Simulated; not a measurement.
# GeN₂ (triplet): wave-function methods side by side at a displaced geometry (v2), cc-pVDZ

How much of the correlation energy of GeN₂ (triplet) does each wave-function method recover here?

Program: an electronic-structure code, Gaussian basis. Level of theory: cc-pVDZ, core rule «outside noble gas», up to 16 orbitals frozen. These are calculated values, not measurements.

Plan: UHF; CCSD(T) on ROHF; CCSD(T) on UHF; BCCD(T) on ROHF; CISD; CCSDT(Q) on ROHF; CCSDT(Q) on UHF; CASSCF and MRCISD+Q, 10 electrons in 10 orbitals; CASSCF and NEVPT2, 10 electrons in 10 orbitals.

22 further runs of the same task are left out: 6 that didn't finish, 16 set aside as unsound or not needed.

## (1) What is computed

The geometry is a PBE0/def2-TZVP stationary point (not a proven minimum) with its atoms shifted at random (size 0.100 Å). No spin-orbit coupling is included. The filled d shell of Ge may be among the frozen orbitals whatever the setting's name suggests; the logs give the count.

3 atoms, charge 0, spin multiplicity 3.

Atoms are counted from 1 here; the program's logs count them from 0.

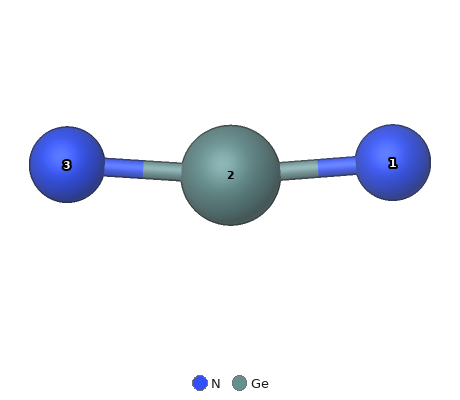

The geometry (nitrogen blue, germanium teal); atoms are numbered from 1 in the order of the file.

In the tables R marks a restricted open-shell determinant and U an unrestricted one; 'valence' is the active space of 10 electrons in 10 orbitals; energies count from the table's Hartree-Fock row.

## (2) UHF

Input file in.yaml:

```yaml
crystal:
  periodic: [false, false, false]
  atoms:
    - {symbol: N, position_ang: [0.084376, 0.005225, 1.710498]}
    - {symbol: Ge, position_ang: [-0.080498, 0.013599, 0.006591]}
    - {symbol: N, position_ang: [-0.003878, -0.018825, -1.717089]}
basis:
  gaussian: {orbitals: cc-pVDZ}
magnetization: {spin_polarized: true, initial_magnetization: 2}
hamiltonian: {xc: hf}
output: {orbitals: {seedname: orbitals}}
```

Started as:

```sh
> dft run in.yaml --threads 1 --pin off --events-out ev --progress --plain --max-ram 2393MiB
```

Log:

```text
Functional definition: HF
  name "HF"
  cite "Fock, Z. Phys. 61, 126 (1930) doi:10.1007/BF01340294"
  parent pbe
  exchange = exact_x
  correlation = 0
601 factors; integrals over basis functions are off by at most 4.7e-4 eV
mean field evaluation 1: about -59426.4344 eV, gradient 1.9e1 eV
mean field evaluation 2: about -59426.4427 eV, gradient 1.9e1 eV
mean field evaluation 4: about -59430.2371 eV, gradient 5.3e0 eV
mean field evaluation 8: about -59431.4427 eV, gradient 4.7e-1 eV
mean field evaluation 16: about -59427.1842 eV, gradient 1.1e1 eV
mean field evaluation 32: about -59428.6850 eV, gradient 6.1e0 eV
mean field evaluation 64: about -59423.9087 eV, gradient 1.8e1 eV
mean field evaluation 96: about -59431.1096 eV, gradient 1.2e0 eV
mean field evaluation 128: about -59420.5899 eV, gradient 1.5e1 eV
mean field -59431.46539800 eV, -2184.0660692825 hartree, gradient 2.1e-5 eV, S^2 3.103045; 4 other end points of the search recorded, 0 dependent functions left out
reference -59431.46539800 eV, -2184.0660692825 hartree; 24, 22 occupied and 31, 33 virtual orbitals, 601 factors
Total energy: -59431.46539800 eV, -2184.0660692825 hartree
```

Run time: 3.9 s. Hardware: 1 thread of Arm Neoverse V1, shared host.

From the report: ⟨S²⟩ of the determinant 3.103 (pure triplet: 2.00). The determinant is far from a pure spin state, so its energy mixes those of several spin states (harmless only where they are near-degenerate, as at dissociation).

## (3) CCSD(T) on ROHF

in.yaml: that of step 2 with these lines changed.

```diff
@@ -8,4 +8,3 @@
   gaussian: {orbitals: cc-pVDZ}
-magnetization: {spin_polarized: true, initial_magnetization: 2}
-hamiltonian: {xc: hf}
-output: {orbitals: {seedname: orbitals}}
+magnetization: {spin_polarized: false, initial_magnetization: 2}
+correlation: {method: ccsd_t, electrons: outside_noble_gas}
```

Same command.

Log, cut to the lines that bear on the results:

```text
Functional definition: HF
  name "HF"
  cite "Fock, Z. Phys. 61, 126 (1930) doi:10.1007/BF01340294"
  parent pbe
[...]
601 factors; integrals over basis functions are off by at most 4.7e-4 eV
[...]
mean field -59429.82990998 eV, -2184.0059662061 hartree, gradient 1.4e-10 eV, S^2 2.000000; 26 other end points of the search recorded, 0 dependent functions left out
[...]
determinant -59429.82990998 eV, -2184.0059662061 hartree, with singles and doubles -59440.80866224 eV, -2184.4094279103 hartree
determinant -59429.82963079 eV, -2184.0059559462 hartree, with singles and doubles -59440.80833446 eV, -2184.4094158644 hartree
determinant -59429.37804214 eV, -2183.9893603693 hartree, with singles and doubles -59439.66343105 eV, -2184.3673414401 hartree
determinant -59429.37714451 eV, -2183.9893273821 hartree, with singles and doubles -59439.66603885 eV, -2184.3674372751 hartree
[...]
determinant -59428.71946197 eV, -2183.9651579946 hartree, with singles and doubles -59440.93532016 eV, -2184.4140825027 hartree
determinant -59427.91247087 eV, -2183.9355016185 hartree, with singles and doubles -59440.90031834 eV, -2184.4127962097 hartree
unrestricted determinant -59431.46539800 eV, -2184.0660692825 hartree, S^2 3.1030
16 core orbitals not correlated: weight in the atoms' cores, before any rotation towards them, 0.990 or more for the frozen orbitals, at most 0.008 for the correlated occupied ones
reference -59427.91247087 eV, -2183.9355016185 hartree; 8, 6 occupied and 31, 33 virtual orbitals, 601 factors
second order -13.90827120 eV of doubles, -0.89413069 eV of singles
cycle   1  -12.98784482 eV  change    2.7e-6 eV  update   2.5e-6
cycle   2  -12.98784580 eV  change   -9.8e-7 eV  update   2.1e-6
perturbative correction -0.93932956 eV, -0.0345197246 hartree
WARN: the results are in doubt because among natural orbitals full CI differs from the method by -0.163 eV
Total energy: -59441.83964623 eV, -2184.4473158728 hartree
In doubt: among natural orbitals full CI differs from the method by -0.163 eV
```

It took 61 s on 1 thread of Arm Neoverse V1, shared host.

From the report: correlation -13.9272 eV; T1 0.057; largest double amplitude 0.11. Mind the lines of doubt at the end of the log.

## (4) CCSD(T) on UHF

in.yaml: that of step 3 with these lines changed.

```diff
@@ -8,3 +8,3 @@
   gaussian: {orbitals: cc-pVDZ}
-magnetization: {spin_polarized: false, initial_magnetization: 2}
+magnetization: {spin_polarized: true, initial_magnetization: 2}
 correlation: {method: ccsd_t, electrons: outside_noble_gas}
```

Launched as before.

Log, cut to the lines that bear on the results:

```text
Functional definition: HF
  name "HF"
  cite "Fock, Z. Phys. 61, 126 (1930) doi:10.1007/BF01340294"
  parent pbe
[...]
601 factors; integrals over basis functions are off by at most 4.7e-4 eV
[...]
mean field -59431.46539800 eV, -2184.0660692825 hartree, gradient 5.3e-6 eV, S^2 3.103046; 15 other end points of the search recorded, 0 dependent functions left out
determinant -59431.46539800 eV, -2184.0660692825 hartree, with singles and doubles -59441.16048783 eV, -2184.4223572619 hartree
determinant -59429.90375729 eV, -2184.0086800447 hartree, with singles and doubles -59439.79887514 eV, -2184.3723189185 hartree
determinant -59429.81201392 eV, -2184.0053085381 hartree, with singles and doubles -59439.65113568 eV, -2184.3668895937 hartree
determinant -59429.54557974 eV, -2183.9955172625 hartree, with singles and doubles -59439.66696265 eV, -2184.3674712242 hartree
[...]
determinant -59428.39358887 eV, -2183.9531823791 hartree, with singles and doubles -59437.11533198 eV, -2184.2737005264 hartree
determinant -59428.39088135 eV, -2183.9530828796 hartree, with singles and doubles -59437.01743810 eV, -2184.2701029928 hartree
determinant -59428.12831591 eV, -2183.9434337774 hartree, with singles and doubles -59437.11670878 eV, -2184.2737511231 hartree
16 core orbitals not correlated: weight in the atoms' cores, before any rotation towards them, 0.986 or more for the frozen orbitals, at most 0.012 for the correlated occupied ones
reference -59431.46539800 eV, -2184.0660692825 hartree; 8, 6 occupied and 31, 33 virtual orbitals, 601 factors
second order -7.86630145 eV of doubles, -0.00000000 eV of singles
cycle   1  -9.70435181 eV  change   -9.3e-3 eV  update   7.0e-3
[...]
cycle  14  -9.73871317 eV  change    1.1e-6 eV  update   2.5e-6
perturbative correction -0.57471352 eV, -0.0211203322 hartree
Total energy: -59441.77882469 eV, -2184.4450807227 hartree
```

It took 17 s on 1 thread of Arm Neoverse V1, shared host.

From the report: ⟨S²⟩ of the determinant 3.103 (pure triplet: 2.00); correlation -10.3134 eV; T1 0.084; largest double amplitude 0.11. The determinant is far from a pure spin state, so its energy mixes those of several spin states (harmless only where they are near-degenerate, as at dissociation).

## (5) BCCD(T) on ROHF

in.yaml: that of step 4 with these lines changed.

```diff
@@ -8,3 +8,3 @@
   gaussian: {orbitals: cc-pVDZ}
-magnetization: {spin_polarized: true, initial_magnetization: 2}
-correlation: {method: ccsd_t, electrons: outside_noble_gas}
+magnetization: {spin_polarized: false, initial_magnetization: 2}
+correlation: {method: bccd_t, electrons: outside_noble_gas}
```

The command is unchanged.

Log, cut to the lines that bear on the results:

```text
Functional definition: HF
  name "HF"
  cite "Fock, Z. Phys. 61, 126 (1930) doi:10.1007/BF01340294"
  parent pbe
[...]
601 factors; integrals over basis functions are off by at most 4.7e-4 eV
[...]
mean field -59429.82990998 eV, -2184.0059662061 hartree, gradient 1.4e-10 eV, S^2 2.000000; 26 other end points of the search recorded, 0 dependent functions left out
[...]
determinant -59429.82990998 eV, -2184.0059662061 hartree, with singles and doubles -59440.80866224 eV, -2184.4094279103 hartree
determinant -59429.82963079 eV, -2184.0059559462 hartree, with singles and doubles -59440.80833446 eV, -2184.4094158644 hartree
determinant -59429.37804214 eV, -2183.9893603693 hartree, with singles and doubles -59439.66343105 eV, -2184.3673414401 hartree
determinant -59429.37714451 eV, -2183.9893273821 hartree, with singles and doubles -59439.66603885 eV, -2184.3674372751 hartree
[...]
determinant -59428.71946197 eV, -2183.9651579946 hartree, with singles and doubles -59440.93532016 eV, -2184.4140825027 hartree
determinant -59427.91247087 eV, -2183.9355016185 hartree, with singles and doubles -59440.90031834 eV, -2184.4127962097 hartree
unrestricted determinant -59431.46539800 eV, -2184.0660692825 hartree, S^2 3.1030
16 core orbitals not correlated: weight in the atoms' cores, before any rotation towards them, 0.990 or more for the frozen orbitals, at most 0.008 for the correlated occupied ones
reference -59427.91247087 eV, -2183.9355016185 hartree; 8, 6 occupied and 31, 33 virtual orbitals, 601 factors
second order -13.90827120 eV of doubles, -0.89413069 eV of singles
cycle   1  -13.06655656 eV  change   -7.9e-2 eV  update   1.9e-2
[...]
cycle  17  -13.07406727 eV  change   -1.3e-6 eV  update   4.9e-6
perturbative correction -0.82958826 eV, -0.0304868064 hartree
WARN: the results are in doubt because among natural orbitals full CI differs from the method by -0.143 eV
Total energy: -59441.81612640 eV, -2184.4464515352 hartree
In doubt: among natural orbitals full CI differs from the method by -0.143 eV
```

Wall time 62 s (1 thread of Arm Neoverse V1, shared host).

From the report: correlation -13.9037 eV; largest double amplitude 0.11. The program marks this result as in doubt; its last lines say why.

## (6) CISD

in.yaml: that of step 5 with these lines changed.

```diff
@@ -9,2 +9,2 @@
 magnetization: {spin_polarized: false, initial_magnetization: 2}
-correlation: {method: bccd_t, electrons: outside_noble_gas}
+correlation: {active_space: {ras: {orbitals: [6, 2, 31], electrons: 14, max_holes: 2, max_particles: 2}, fixed_orbitals: true}}
```

The command is unchanged.

Log, cut to the lines that bear on the results:

```text
Functional definition: HF
  name "HF"
  cite "Fock, Z. Phys. 61, 126 (1930) doi:10.1007/BF01340294"
  parent pbe
[...]
601 factors; integrals over basis functions are off by at most 4.7e-4 eV
[...]
mean field -59429.82990998 eV, -2184.0059662061 hartree, gradient 1.8e-6 eV, S^2 2.000000; 19 other end points of the search recorded, 0 dependent functions left out
reference -59429.82990998 eV, -2184.0059662061 hartree; 24, 22 occupied and 31, 33 virtual orbitals, 601 factors
state -59439.29557940 eV, -2184.3538231415 hartree
Total energy: -59439.29557940 eV, -2184.3538231415 hartree
```

Wall time 45 s (1 thread of Arm Neoverse V1, shared host).

From the report: 151,326 determinants.

## (7) CCSDT(Q) on ROHF

in.yaml: that of step 6 with these lines changed.

```diff
@@ -9,2 +9,2 @@
 magnetization: {spin_polarized: false, initial_magnetization: 2}
-correlation: {active_space: {ras: {orbitals: [6, 2, 31], electrons: 14, max_holes: 2, max_particles: 2}, fixed_orbitals: true}}
+correlation: {method: ccsdt_q, electrons: outside_noble_gas}
```

The command is unchanged.

Log:

```text
Functional definition: HF
  name "HF"
  cite "Fock, Z. Phys. 61, 126 (1930) doi:10.1007/BF01340294"
  parent pbe
  exchange = exact_x
  correlation = 0
1039 factors; integrals over basis functions are off by at most 1.4e-7 eV
mean field evaluation 1: about -59425.9008 eV, gradient 2.4e1 eV
mean field evaluation 2: about -59425.9061 eV, gradient 2.4e1 eV
mean field evaluation 4: about -59427.4360 eV, gradient 1.2e1 eV
mean field evaluation 8: about -59427.9475 eV, gradient 3.0e0 eV
mean field evaluation 16: about -59429.1019 eV, gradient 7.5e-3 eV
mean field evaluation 32: about -59427.9161 eV, gradient 3.8e-1 eV
mean field evaluation 64: about -59429.8302 eV, gradient 1.9e-3 eV
mean field evaluation 96: about -59429.8302 eV, gradient 3.3e-2 eV
mean field evaluation 128: about -59429.2679 eV, gradient 2.0e0 eV
mean field evaluation 160: about -59429.8299 eV, gradient 2.1e-6 eV
mean field evaluation 192: about -59429.8293 eV, gradient 2.0e-1 eV
mean field evaluation 224: about -59429.8301 eV, gradient 9.9e-4 eV
mean field evaluation 256: about -59429.8302 eV, gradient 1.6e-4 eV
mean field evaluation 288: about -59426.8649 eV, gradient 6.5e0 eV
mean field evaluation 320: about -59429.8302 eV, gradient 2.1e-2 eV
mean field evaluation 352: about -59429.3785 eV, gradient 5.8e-3 eV
mean field evaluation 384: about -59427.5923 eV, gradient 1.5e0 eV
mean field evaluation 416: about -59429.6625 eV, gradient 2.4e0 eV
mean field evaluation 448: about -59429.3545 eV, gradient 1.1e0 eV
mean field evaluation 480: about -59421.6343 eV, gradient 2.8e1 eV
mean field evaluation 512: about -59423.5857 eV, gradient 3.9e0 eV
mean field evaluation 544: about -59429.3781 eV, gradient 1.8e-1 eV
mean field evaluation 576: about -59426.4442 eV, gradient 2.7e-1 eV
mean field evaluation 608: about -59426.4314 eV, gradient 3.5e-3 eV
mean field evaluation 640: about -59425.0945 eV, gradient 4.2e-2 eV
mean field evaluation 672: about -59429.3742 eV, gradient 6.5e-1 eV
mean field evaluation 704: about -59426.4410 eV, gradient 2.8e-1 eV
mean field evaluation 736: about -59426.4314 eV, gradient 2.0e-3 eV
mean field evaluation 768: about -59427.3914 eV, gradient 2.2e0 eV
mean field evaluation 800: about -59426.7131 eV, gradient 5.5e0 eV
mean field evaluation 832: about -59429.3774 eV, gradient 1.9e-2 eV
mean field evaluation 864: about -59425.7686 eV, gradient 2.4e-2 eV
mean field evaluation 896: about -59425.8191 eV, gradient 7.6e-3 eV
mean field evaluation 928: about -59429.3775 eV, gradient 2.1e-6 eV
mean field evaluation 960: about -59427.9128 eV, gradient 8.4e-4 eV
mean field evaluation 992: about -59426.4928 eV, gradient 1.2e0 eV
mean field evaluation 1024: about -59427.6128 eV, gradient 9.2e0 eV
mean field evaluation 1056: about -59426.4398 eV, gradient 7.0e-3 eV
mean field evaluation 1088: about -59428.8114 eV, gradient 2.9e-4 eV
mean field -59429.83021902 eV, -2184.0059775632 hartree, gradient 6.1e-11 eV, S^2 2.000000; 26 other end points of the search recorded, 0 dependent functions left out
mean field evaluation 1120: about -59430.9572 eV, gradient 4.1e0 eV
mean field evaluation 1152: about -59429.7801 eV, gradient 4.3e-1 eV
mean field evaluation 1184: about -59431.4037 eV, gradient 1.6e0 eV
mean field evaluation 1216: about -59427.9053 eV, gradient 4.3e-1 eV
determinant -59429.83021902 eV, -2184.0059775632 hartree, with singles and doubles -59440.80896947 eV, -2184.4094392007 hartree
determinant -59429.82993983 eV, -2184.0059673030 hartree, with singles and doubles -59440.80864351 eV, -2184.4094272218 hartree
determinant -59429.37836038 eV, -2183.9893720647 hartree, with singles and doubles -59439.66375783 eV, -2184.3673534492 hartree
determinant -59429.37746305 eV, -2183.9893390883 hartree, with singles and doubles -59439.66636532 eV, -2184.3674492726 hartree
determinant -59429.10192047 eV, -2183.9792130853 hartree, with singles and doubles -59440.80164200 eV, -2184.4091699211 hartree
determinant -59428.97730096 eV, -2183.9746334026 hartree, with singles and doubles -59440.77249849 eV, -2184.4080989168 hartree
determinant -59428.81137114 eV, -2183.9685355943 hartree, with singles and doubles -59440.83029440 eV, -2184.4102228772 hartree
determinant -59428.71977589 eV, -2183.9651695311 hartree, with singles and doubles -59440.80002967 eV, -2184.4091106689 hartree
determinant -59427.91278041 eV, -2183.9355129941 hartree, with singles and doubles -59440.88422144 eV, -2184.4122046595 hartree
determinant -59427.62794886 eV, -2183.9250456276 hartree, with singles and doubles -59438.93742145 eV, -2184.3406610794 hartree
determinant -59427.54350937 eV, -2183.9219425336 hartree, with singles and doubles -59438.90067910 eV, -2184.3393108229 hartree
determinant -59426.43977862 eV, -2183.8813811766 hartree, with singles and doubles -59439.04133022 eV, -2184.3444796564 hartree
determinant -59426.43140979 eV, -2183.8810736280 hartree, with singles and doubles -59439.04358039 eV, -2184.3445623486 hartree
determinant -59429.83021902 eV, -2184.0059775632 hartree, with singles and doubles -59440.97117025 eV, -2184.4153999694 hartree
determinant -59429.82993983 eV, -2184.0059673030 hartree, with singles and doubles -59440.97102549 eV, -2184.4153946496 hartree
determinant -59429.10192047 eV, -2183.9792130853 hartree, with singles and doubles -59440.98107298 eV, -2184.4157638879 hartree
determinant -59428.97730096 eV, -2183.9746334026 hartree, with singles and doubles -59440.96617746 eV, -2184.4152164877 hartree
determinant -59428.81137114 eV, -2183.9685355943 hartree, with singles and doubles -59440.94898693 eV, -2184.4145847473 hartree
determinant -59428.71977589 eV, -2183.9651695311 hartree, with singles and doubles -59440.93562867 eV, -2184.4140938402 hartree
determinant -59427.91278041 eV, -2183.9355129941 hartree, with singles and doubles -59440.90062536 eV, -2184.4128074925 hartree
unrestricted determinant -59431.46570025 eV, -2184.0660803900 hartree, S^2 3.1030
16 core orbitals not correlated: weight in the atoms' cores, before any rotation towards them, 0.990 or more for the frozen orbitals, at most 0.008 for the correlated occupied ones
reference -59427.91278041 eV, -2183.9355129941 hartree; 8, 6 occupied and 31, 33 virtual orbitals, 1039 factors
second order -13.90827087 eV of doubles, -0.89412882 eV of singles
Error: under a level shift the run must finish in double precision, so it needs 2.53 GiB of memory by its plan, which may be too low or too high, and 2.33 GiB are given
refused for memory
```

Run time: 2.1 min. Hardware: 1 thread of Arm Neoverse V1, shared host; peak memory 1.5 GiB.

The run was refused for memory; it gives no energy for the table.

## (8) CCSDT(Q) on UHF

in.yaml: that of step 7 with these lines changed.

```diff
@@ -8,3 +8,3 @@
   gaussian: {orbitals: cc-pVDZ}
-magnetization: {spin_polarized: false, initial_magnetization: 2}
+magnetization: {spin_polarized: true, initial_magnetization: 2}
 correlation: {method: ccsdt_q, electrons: outside_noble_gas}
```

The command is unchanged.

Log, cut to the lines that bear on the results:

```text
Functional definition: HF
  name "HF"
  cite "Fock, Z. Phys. 61, 126 (1930) doi:10.1007/BF01340294"
  parent pbe
[...]
1039 factors; integrals over basis functions are off by at most 1.4e-7 eV
[...]
mean field -59431.46570025 eV, -2184.0660803900 hartree, gradient 6.8e-6 eV, S^2 3.103045; 15 other end points of the search recorded, 0 dependent functions left out
determinant -59431.46570025 eV, -2184.0660803900 hartree, with singles and doubles -59441.16079609 eV, -2184.4223685906 hartree
determinant -59429.90409939 eV, -2184.0086926166 hartree, with singles and doubles -59439.79919078 eV, -2184.3723305183 hartree
determinant -59429.81235767 eV, -2184.0053211708 hartree, with singles and doubles -59439.65145229 eV, -2184.3669012289 hartree
determinant -59429.54589747 eV, -2183.9955289390 hartree, with singles and doubles -59439.66729222 eV, -2184.3674833356 hartree
[...]
determinant -59428.39393213 eV, -2183.9531949935 hartree, with singles and doubles -59437.11567837 eV, -2184.2737132560 hartree
determinant -59428.39122452 eV, -2183.9530954906 hartree, with singles and doubles -59437.01778268 eV, -2184.2701156559 hartree
determinant -59428.12866021 eV, -2183.9434464302 hartree, with singles and doubles -59437.11705791 eV, -2184.2737639533 hartree
16 core orbitals not correlated: weight in the atoms' cores, before any rotation towards them, 0.986 or more for the frozen orbitals, at most 0.012 for the correlated occupied ones
reference -59431.46570025 eV, -2184.0660803900 hartree; 8, 6 occupied and 31, 33 virtual orbitals, 1039 factors
second order -7.86630552 eV of doubles, -0.00000000 eV of singles
cycle   1  -8.40728337 eV  change   -5.4e-1 eV  update   1.6e-1
[...]
cycle  29  -10.43153665 eV  change   -1.0e-6 eV  update   6.2e-7
perturbative correction -0.12091677 eV, -0.0044436093 hartree
Total energy: -59442.01815367 eV, -2184.4538759003 hartree
```

Run time: 77 s. Hardware: 1 thread of Arm Neoverse V1, shared host; peak memory 0.55 GiB.

From the report: ⟨S²⟩ of the determinant 3.103 (pure triplet: 2.00); correlation -10.5525 eV; T1 0.094; largest double amplitude 0.15. The determinant is far from a pure spin state, so its energy mixes those of several spin states (harmless only where they are near-degenerate, as at dissociation).

[end of part 1 of 2]
